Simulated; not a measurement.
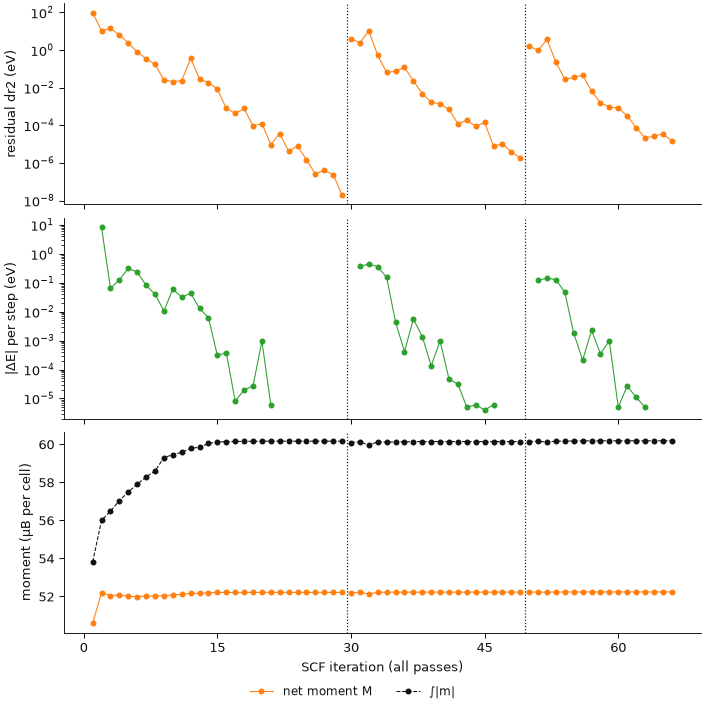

Figure. SCF iterations of a calculation: density residual dr2, step-to-step change of the Harris–Foulkes energy, magnetic moments. The run: GdLu₅Fe₂₄B₆ (36 atoms in the cell), by DFT PBE, scalar-relativistic, plane waves, PAW; cutoff 420 eV, 3×3×3 k-mesh, Gaussian smearing of 0.05 eV, collinear spins. Each stretch between dotted lines is the SCF of one geometry step of a relaxation. Energy differences below 3 × 10⁻⁶ eV aren't drawn. dr2 is the charge part; the magnetisation has a residual of its own.

It did not finish: the time limit cut it off after 66 iterations in all. There are 3 passes, of 29, 20 and 17 iterations. In pass 3, the residual comes down slowly and unevenly, and has reached only 1.5 × 10⁻⁵ when the run stops. The program keeps the magnetisation out of the quasi-Newton mixer until iteration 10 and then restarts the mixer with it. The residual starts near 100 and ends near 10⁻⁵ eV. The net moment goes from 50.6 to 52.2 μB per cell, though in an unconverged run this needn't be final.

Cost: the PBE cell relaxation behind this (36 atoms in its input) was stopped at its time limit after 22 min of wall time on 8 threads of Arm Neoverse V1, with a peak memory of 8.1 GiB. The host was shared, so the time is rough. The program was a development build.
